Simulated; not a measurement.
## Single-point calculation, with input and output: C41O (part 1 of 2)

- system: C41O (slab, 42 atoms in the cell)
- method: DFT PBE+D3(BJ), scalar-relativistic, plane waves, PAW, PAW set soft_1, no spin polarisation

The structure derives from an entry of the Crystallography Open Database.

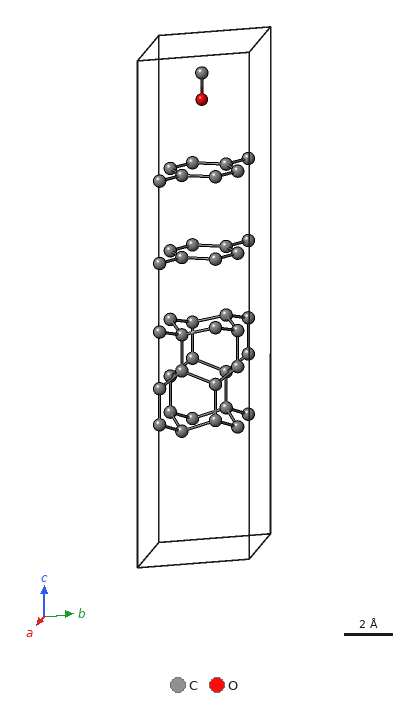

Figure 1. The structure as given in the input (ball-and-stick view of the cell of the calculation, with the vacuum cut short, seen slightly off an axis). An atom can appear more than once, as a periodic image. Near neighbours in the periodic cell (some may lie outside the picture): C has 3 C at 1.44 to 1.54 Å; C has 4 C at 1.49 to 1.56 Å; O has 1 C at 1.15 Å; C has 1 O at 1.15 Å.

The input:
```yaml
crystal:
  lattice:
    - [5.0023994489, 0.0, 0.0]
    - [-2.5011997245, 4.3322050026, 0.0]
    - [0.0, 0.0, 29.4014971624]
  atoms:
    - { symbol: C, position: [0.1666666667, 0.3333333333, 0.1360474937] }
    - { symbol: C, position: [0.1666666667, 0.8333333333, 0.1360474937] }
    - { symbol: C, position: [0.6666666667, 0.3333333333, 0.1360474937] }
    - { symbol: C, position: [0.6666666667, 0.8333333333, 0.1360474937] }
    - { symbol: C, position: [0.3333333333, 0.1666666667, 0.1538255885] }
    - { symbol: C, position: [0.3333333333, 0.6666666667, 0.1538255885] }
    - { symbol: C, position: [0.8333333333, 0.1666666667, 0.1538255885] }
    - { symbol: C, position: [0.8333333333, 0.6666666667, 0.1538255885] }
    - { symbol: C, position: [0.3333333333, 0.1666666667, 0.2068487509] }
    - { symbol: C, position: [0.3333333333, 0.6666666667, 0.2068487509] }
    - { symbol: C, position: [0.8333333333, 0.1666666667, 0.2068487509] }
    - { symbol: C, position: [0.8333333333, 0.6666666667, 0.2068487509] }
    - { symbol: C, position: [0.1666666667, 0.3333333333, 0.2246268457] }
    - { symbol: C, position: [0.1666666667, 0.8333333333, 0.2246268457] }
    - { symbol: C, position: [0.6666666667, 0.3333333333, 0.2246268457] }
    - { symbol: C, position: [0.6666666667, 0.8333333333, 0.2246268457] }
    - { symbol: C, position: [0.1666666667, 0.3333333333, 0.2776500081] }
    - { symbol: C, position: [0.1666666667, 0.8333333333, 0.2776500081] }
    - { symbol: C, position: [0.6666666667, 0.3333333333, 0.2776500081] }
    - { symbol: C, position: [0.6666666667, 0.8333333333, 0.2776500081] }
    - { symbol: C, position: [0.3333333333, 0.1666666667, 0.2900854544] }
    - { symbol: C, position: [0.3333333333, 0.6666666667, 0.2900854544] }
    - { symbol: C, position: [0.8333333333, 0.1666666667, 0.2900854544] }
    - { symbol: C, position: [0.8333333333, 0.6666666667, 0.2900854544] }
    - { symbol: C, position: [0.3333333333, 0.1666666667, 0.3909005573] }
    - { symbol: C, position: [0.3333333333, 0.6666666667, 0.3909005573] }
    - { symbol: C, position: [0.8333333333, 0.1666666667, 0.3909005573] }
    - { symbol: C, position: [0.8333333333, 0.6666666667, 0.3909005573] }
    - { symbol: C, position: [0.1666666667, 0.3333333333, 0.3912700104] }
    - { symbol: C, position: [0.1666666667, 0.8333333333, 0.3912700104] }
    - { symbol: C, position: [0.6666666667, 0.3333333333, 0.3912700104] }
    - { symbol: C, position: [0.6666666667, 0.8333333333, 0.3912700104] }
    - { symbol: C, position: [0.1666666667, 0.3333333333, 0.5119164569] }
    - { symbol: C, position: [0.1666666667, 0.8333333333, 0.5119164569] }
    - { symbol: C, position: [0.6666666667, 0.3333333333, 0.5119164569] }
    - { symbol: C, position: [0.6666666667, 0.8333333333, 0.5119164569] }
    - { symbol: C, position: [0.3333333333, 0.1666666667, 0.5119296163] }
    - { symbol: C, position: [0.3333333333, 0.6666666667, 0.5119296163] }
    - { symbol: C, position: [0.8333333333, 0.1666666667, 0.5119296163] }
    - { symbol: C, position: [0.8333333333, 0.6666666667, 0.5119296163] }
    - { symbol: O, position: [0.1666666667, 0.4166666667, 0.6037485152] }
    - { symbol: C, position: [0.1666666667, 0.4166666667, 0.6428621696] }
basis:
  ecutwfc: 420
kpoints:
  mp_grid: { grid: [6, 6, 1] }
hamiltonian:
  xc: pbe
  pseudopotentials: { kind: paw, paw: { folder: soft_1 } }
  dispersion: d3bj
scf:
  occupations: { method: gaussian, width: 0.05 }
output:
  forces: true
  eigenvalues: true
  write_density: true
  write_potential: true
  elf: true
  volumetric_format: npy
efield:
  axis: 3
  dipole_correction: true
  ramp_width: 0.04
```

Launch command:
```bash
dft run input.yaml --threads 2 --pin off --max-ram 6144MiB --backend cpu --events-out ev --progress --plain --runs-dir out
```

Output:
```
Engine: dft, aarch64-unknown-linux-gnu
Pseudopotentials: kind: paw
Pseudopotential: C, paw, valence charge 4, recommended cutoff 420 eV (normal), [file]
Pseudopotential: O, paw, valence charge 6, recommended cutoff 420 eV (normal), [file]
Functional definition: PBE
  parameter kappa = 0.804
  parameter beta = 0.06672455060314922
  exchange = pbe_x(kappa = kappa, mu = beta*pi^2/3)
  correlation = pbe_c(beta = beta)
Crystal: 42 atoms, lattice volume = 637.172 Å³
Basis set: ecut = 420 eV, 12525 PW (Γ), exchange–correlation on 72×72×400 points (8 copies of the dense FFT grid, shifted against one another)
Bands: 127, of which v1, the nominal top of the filled ones, is band 85 counted from 1 (84 counted from 0)
Symmetry: 1 space group operations
Space group: P1 (ITA 1), of the structure as read, at distance tolerance 8.6e-5 Å
k-points: 20 of 36 (time reversal used)
Non-local potential: C, projectors of the file, l = 0: 2, l = 1: 2, l = 2: 1
Non-local potential: O, projectors of the file, l = 0: 2, l = 1: 2, l = 2: 1
PAW form: soft (Blöchl's): semilocal exchange-correlation on the pseudo side does not see the compensation charge
PAW one-centre angular grid: C, 110 points (default); XC on 64 Gauss nodes
PAW one-centre angular grid: O, 110 points (default); XC on 64 Gauss nodes
Initial wavefunctions: pseudopotential atomic-orbital guess
Functional: x = pbe(κ = 0.804, μ = 0.2195149727645171), c = pbe(β = 0.06672455060314922)
SCF iter   1: F=—  HF=-10854.509638 eV  |F-HF|=—  |Δ(HF+E_count)|=         —  Δρ=8.83e-2  dr2=5.44e1  ethr=3.10e-3  p=-0.000 e·Å  D=-4.63e-8 V/Å  ΔV_dip=0.00 eV  dr2_dipole=5.44e0  V_vac-E_F(+/−)=8.19/8.19 eV  ⟨swp⟩=6.0  Hψ=12962  notcnv=0  defer=444
efield: sawtooth ramp at fractional position 0.8695 (placed from the atoms, in the widest stretch of the axis that holds none; the zero of the levels goes with the place), width 0.0400; the density the first Hamiltonian is built on has a dipole p = -0.000 e·Å; the dipole correction subtracts the counter field D = -4.63e-8 V/Å, which shifts the + side's vacuum level by +0.00 eV against the − side's; the planar-averaged density in the ramp window peaks in size at 1.4e-6 e/Å³
preconditioner: auto → LDOS  [metal: Δε(μ)=0.036 eV  Ē_g=15.678 eV  σ=0.050 eV  W_gap=0.38  n_scr=110 (ndim 8)  ℏωp=19.2 eV  f_vac=0.455  D(μ)=2.87/eV (n_scr^D=8)  β→1.0]
SCF iter   2: F=—  HF=-10847.328300 eV  |F-HF|=—  |Δ(HF+E_count)|=    7.18e0  Δρ=6.68e-2  dr2=1.68e2  ethr=3.10e-3  p=0.672 e·Å  D=1.91e-1 V/Å  ΔV_dip=-5.61 eV  dr2_dipole=5.85e1  V_vac-E_F(+/−)=1.00/6.61 eV  ⟨swp⟩=5.2  Hψ=7417  notcnv=0  defer=686  recentre
SCF iter   3: F=—  HF=-10852.927923 eV  |F-HF|=—  |Δ(HF+E_count)|=    5.60e0  Δρ=6.06e-2  dr2=2.37e2  ethr=3.10e-3  p=-0.208 e·Å  D=-5.90e-2 V/Å  ΔV_dip=1.74 eV  dr2_dipole=5.33e1  V_vac-E_F(+/−)=4.72/2.98 eV  ⟨swp⟩=4.2  Hψ=6034  notcnv=0  defer=679
SCF iter   4: F=—  HF=-10840.872294 eV  |F-HF|=—  |Δ(HF+E_count)|=    1.21e1  Δρ=3.34e-2  dr2=1.89e1  ethr=3.10e-3  p=-0.191 e·Å  D=-5.44e-2 V/Å  ΔV_dip=1.60 eV  dr2_dipole=8.74e-1  V_vac-E_F(+/−)=7.87/6.27 eV  ⟨swp⟩=3.0  Hψ=5584  notcnv=0  defer=713
SCF iter   5: F=—  HF=-10839.816230 eV  |F-HF|=—  |Δ(HF+E_count)|=    1.06e0  Δρ=2.87e-2  dr2=5.70e1  ethr=3.10e-3  p=-0.010 e·Å  D=-2.89e-3 V/Å  ΔV_dip=0.08 eV  dr2_dipole=1.77e1  V_vac-E_F(+/−)=5.72/5.63 eV  ⟨swp⟩=2.6  Hψ=5049  notcnv=0  defer=658  recentre
SCF iter   6: F=—  HF=-10839.258389 eV  |F-HF|=—  |Δ(HF+E_count)|=   5.58e-1  Δρ=1.35e-2  dr2=1.01e1  ethr=3.10e-3  p=0.038 e·Å  D=1.08e-2 V/Å  ΔV_dip=-0.32 eV  dr2_dipole=1.43e0  V_vac-E_F(+/−)=5.87/6.19 eV  ⟨swp⟩=1.2  Hψ=2784  notcnv=0  defer=684
SCF iter   7: F=—  HF=-10839.265382 eV  |F-HF|=—  |Δ(HF+E_count)|=   6.99e-3  Δρ=1.51e-2  dr2=1.69e1  ethr=3.10e-3  p=0.183 e·Å  D=5.20e-2 V/Å  ΔV_dip=-1.53 eV  dr2_dipole=3.97e0  V_vac-E_F(+/−)=4.38/5.90 eV  ⟨swp⟩=2.0  Hψ=2604  notcnv=0  defer=682
SCF iter   8: F=—  HF=-10839.128777 eV  |F-HF|=—  |Δ(HF+E_count)|=   1.37e-1  Δρ=7.78e-3  dr2=4.25e0  ethr=3.10e-3  p=0.175 e·Å  D=4.97e-2 V/Å  ΔV_dip=-1.46 eV  dr2_dipole=8.65e-1  V_vac-E_F(+/−)=4.51/5.97 eV  ⟨swp⟩=1.6  Hψ=2961  notcnv=0  defer=658
SCF iter   9: F=—  HF=-10839.087660 eV  |F-HF|=—  |Δ(HF+E_count)|=   4.11e-2  Δρ=3.21e-3  dr2=8.50e-1  ethr=2.50e-3  p=0.180 e·Å  D=5.12e-2 V/Å  ΔV_dip=-1.50 eV  dr2_dipole=3.06e-1  V_vac-E_F(+/−)=4.56/6.06 eV  ⟨swp⟩=1.0  Hψ=1870  notcnv=0  defer=658
SCF iter  10: F=—  HF=-10839.090773 eV  |F-HF|=—  |Δ(HF+E_count)|=   3.11e-3  Δρ=4.18e-3  dr2=1.34e0  ethr=5.00e-4  p=0.171 e·Å  D=4.85e-2 V/Å  ΔV_dip=-1.43 eV  dr2_dipole=3.51e-1  V_vac-E_F(+/−)=4.64/6.06 eV  ⟨swp⟩=1.0  Hψ=1870  notcnv=0  defer=670
SCF iter  11: F=—  HF=-10839.080800 eV  |F-HF|=—  |Δ(HF+E_count)|=   9.97e-3  Δρ=9.00e-4  dr2=6.52e-2  ethr=5.00e-4  p=0.166 e·Å  D=4.72e-2 V/Å  ΔV_dip=-1.39 eV  dr2_dipole=2.07e-2  V_vac-E_F(+/−)=4.65/6.03 eV  ⟨swp⟩=1.1  Hψ=2619  notcnv=0  defer=669
SCF iter  12: F=—  HF=-10839.080298 eV  |F-HF|=—  |Δ(HF+E_count)|=   5.02e-4  Δρ=1.42e-4  dr2=9.81e-4  ethr=3.83e-5  p=0.163 e·Å  D=4.64e-2 V/Å  ΔV_dip=-1.36 eV  dr2_dipole=1.56e-4  V_vac-E_F(+/−)=4.66/6.03 eV  ⟨swp⟩=1.1  Hψ=2196  notcnv=0  defer=669
SCF iter  13: F=—  HF=-10839.080208 eV  |F-HF|=—  |Δ(HF+E_count)|=   8.99e-5  Δρ=4.92e-5  dr2=1.02e-4  ethr=5.77e-7  p=0.165 e·Å  D=4.68e-2 V/Å  ΔV_dip=-1.38 eV  dr2_dipole=3.26e-6  V_vac-E_F(+/−)=4.65/6.03 eV  ⟨swp⟩=2.0  Hψ=3418  notcnv=0  defer=669
SCF iter  14: F=—  HF=-10839.080216 eV  |F-HF|=—  |Δ(HF+E_count)|=   8.03e-6  Δρ=2.39e-5  dr2=3.17e-5  ethr=6.00e-8  p=0.164 e·Å  D=4.67e-2 V/Å  ΔV_dip=-1.37 eV  dr2_dipole=1.19e-5  V_vac-E_F(+/−)=4.66/6.03 eV  ⟨swp⟩=1.1  Hψ=1872  notcnv=0  defer=669
SCF iter  15: F=—  HF=-10839.079743 eV  |F-HF|=—  |Δ(HF+E_count)|=   4.73e-4  Δρ=1.17e-5  dr2=4.73e-6  ethr=1.86e-8  p=0.164 e·Å  D=4.67e-2 V/Å  ΔV_dip=-1.37 eV  dr2_dipole=1.15e-6  V_vac-E_F(+/−)=4.66/6.03 eV  ⟨swp⟩=2.0  Hψ=2870  notcnv=0  defer=669
SCF iter  16: F=—  HF=-10839.079743 eV  |F-HF|=—  |Δ(HF+E_count)|=   5.06e-7  Δρ=7.64e-6  dr2=6.35e-7  ethr=2.78e-9  p=0.164 e·Å  D=4.67e-2 V/Å  ΔV_dip=-1.37 eV  dr2_dipole=1.79e-7  V_vac-E_F(+/−)=4.66/6.03 eV  ⟨swp⟩=1.9  Hψ=3081  notcnv=0  defer=669
SCF iter  17: F=—  HF=-10839.079743 eV  |F-HF|=—  |Δ(HF+E_count)|=   1.54e-8  Δρ=2.76e-6  dr2=2.95e-7  ethr=3.73e-10  p=0.164 e·Å  D=4.67e-2 V/Å  ΔV_dip=-1.37 eV  dr2_dipole=7.98e-8  V_vac-E_F(+/−)=4.66/6.03 eV  ⟨swp⟩=2.1  Hψ=3474  notcnv=0  defer=669
SCF iter  18: F=-10839.079743 eV  HF=-10839.079743 eV  |F-HF|=3.14e-8  |Δ(HF+E_count)|=   9.37e-9  Δρ=1.36e-6  dr2=3.45e-8  ethr=5.88e-11  p=0.164 e·Å  D=4.67e-2 V/Å  ΔV_dip=-1.37 eV  dr2_dipole=6.32e-9  V_vac-E_F(+/−)=4.66/6.03 eV  ⟨swp⟩=39.5  Hψ=35547  notcnv=0
SCF 1 converged in 18 iterations: F = -10839.079743 eV  dr2 = 3.45e-8
  greatest PAW one-centre occupation: 0.893 electrons in one spin orbital (limit 2), on the O atom at site 40 (counted from 0), in its partial waves of l = 0
```

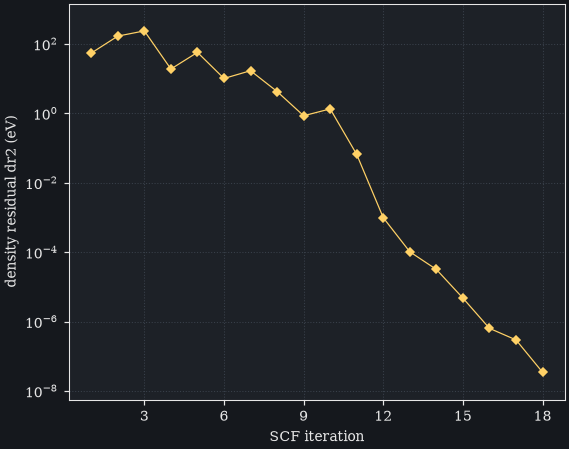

Figure 2. Convergence of the self-consistent field: density residual dr2 against the SCF iteration. The residual falls unevenly and jumps up by a factor of two or more 2 times on the way down.

```
WARN: The output density's exchange-correlation potential varies sharply where the density is thin. Do not read a vacuum level from v_tot or v_xc, or from such a field of the output density. On a cell that repeats whose density bears no net charge and no dipole along the vacuum's axis use v_es (v_loc + v_h of the components); under efield.dipole_correction with no amplitude use v_es + v_field, which holds any external_charges[].barrier, or the levels of the report's work_function block, which leave it out; under a non-zero efield.amplitude the vacuum is tilted and has no level; on a cell that repeats and bears such a dipole with no correction it is tilted too, and efield.dipole_correction with no amplitude gives each side of its ramp a level where efield: is served; in a cell that repeats whose density bears a net charge (total_charge, or a fill off its count) it is curved and has none; of a slab under crystal.periodic whose density bears no net charge use v_es, which has a level on each side, short of where the two are joined; of another it falls or rises all the way out and has none; of a slab beside external_charges read slab_vacuum_level instead, which it has where they leave it neutral. The grid or the basis barely resolves most such structure, and the values can differ between equally converged runs; as a rule a tighter scf.convergence.dr2_threshold does not remove it. Where the density itself ripples (under the LDA too) a higher basis.ecutwfc lessens it. The files hold the spikes' plane waves up to the density's cutoff. Files: v_tot_of_output_density and the like, and their columns of v_z.tsv (output.write_potential); v_xc_of_output_density and the like, and their columns of v_comp_z.tsv (output.write_potential_components). Measured: with its Gaussian average of σ = 0.25 Å subtracted twice, the exchange-correlation potential is over 0.1 eV at 2233 of the grid points where the equally averaged density (valence and model cores) is under 1e-3 e/Å³, and 1.65 eV at the most among them, at an averaged density of 7.1e-4 e/Å³. The input density's (outcome.potential() and, of a run that writes arrays, v_tot and v_xc) is over 0.1 eV, so measured, at 2208 points of its own thin density, 1.65 eV at the most. See output.write_potential in the manual, Limitations
SCF converged after 18 iterations
Free energy (F): -10839.079743 eV
Harris-Foulkes:  -10839.079743 eV  (|F-HF|=3.14e-8)
Internal energy: -10839.071712 eV  (E = F + TS)
E sigma→0 (E₀):  -10839.075728 eV
Entropy (-TS):   -0.008031 eV (-0.191 meV/atom)
Fermi energy:    1.932208 eV
Dipole field:    D = 0.046756 V/Å  (p = 0.164640 e·Å, saw-weighted, corrected)
Work function:   Φ+ = 4.6566 eV   Φ− = 6.0313 eV
Levels:          The Fermi level and band energies are counted from a zero that moves with the ramp; work functions are not
--- Per-component energies (eV) ---
  E_band       = -1223.457970
  E_kinetic    = 3771.281207
  E_local      = -155731.807156  (includes V_loc(G=0)·N_el)
  E_nonlocal   = 1010.492589
  E_hartree    = 76264.025599
  E_xc         = -1994.193719
  E_vxc        = -2460.330014  (∫ρ·V_xc dr)
  E_paw        = -4258.757244  (= ΣΔE_a)
  E_vpaw       = -355.602582  (= ΣTr[D̂ρ^β])
  E_aug_tail   = 0.001540  (compensation charges beyond the density's cutoff)
  E_efield     = 0.003849  (sawtooth field / dipole correction)
  E_vefield    = 14.430823  (∫n·V_field dr)
  E_ewald      = 70106.080663
  E_disp       = -6.199040  (pairwise vdW)
  E_smearing   = -0.008031  (= −TS)
  E_closure    = -0.000000  (closes the sum)
  Σ components = -10839.079743   (vs F -10839.079743, Δ=0.00e0)
```

The PBE+D3(BJ) single point behind this (42 atoms in its input) took 5.7 min of wall time on 2 threads of Arm Neoverse N1, with a peak memory of 1.9 GiB. The host was shared, and the program was a development build.
